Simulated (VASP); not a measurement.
# How the surface layer of Li(211) differs from the inside

A slab of Li with (211) faces, 8 atomic layers thick. A PBE calculation by VASP (a plane-wave cutoff of 300 eV and 12 × 12 × 1 k-points). Curves are smoothed (Gaussian, σ = 0.2 eV) and count the spheres around the atoms.

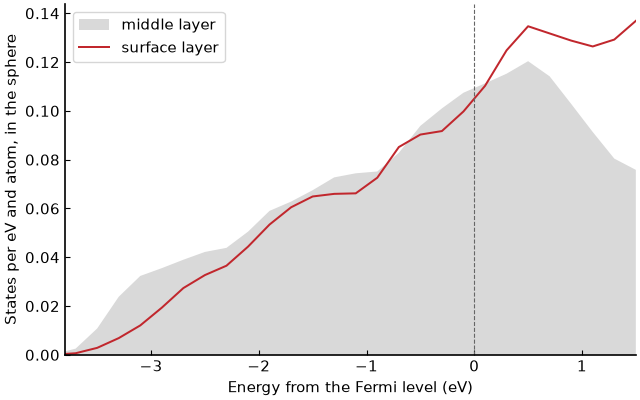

Between −7.9 eV and the Fermi level the surface layer's states are centred at −1.20 eV, the middle layer's at −1.35 eV. At the Fermi level the two layers have 0.11 and 0.11 states per eV and atom. The work function is 3.02 eV.

So thin a slab has no true bulk in its middle.

Run time: 2.2 min on 4 MPI ranks of Intel Xeon 6975P-C (Granite Rapids), shared host (VASP, SCF, bands and DOS, PBE+D3(BJ), Li, 8 atoms, k-mesh 12×12×1, cutoff 300 eV).
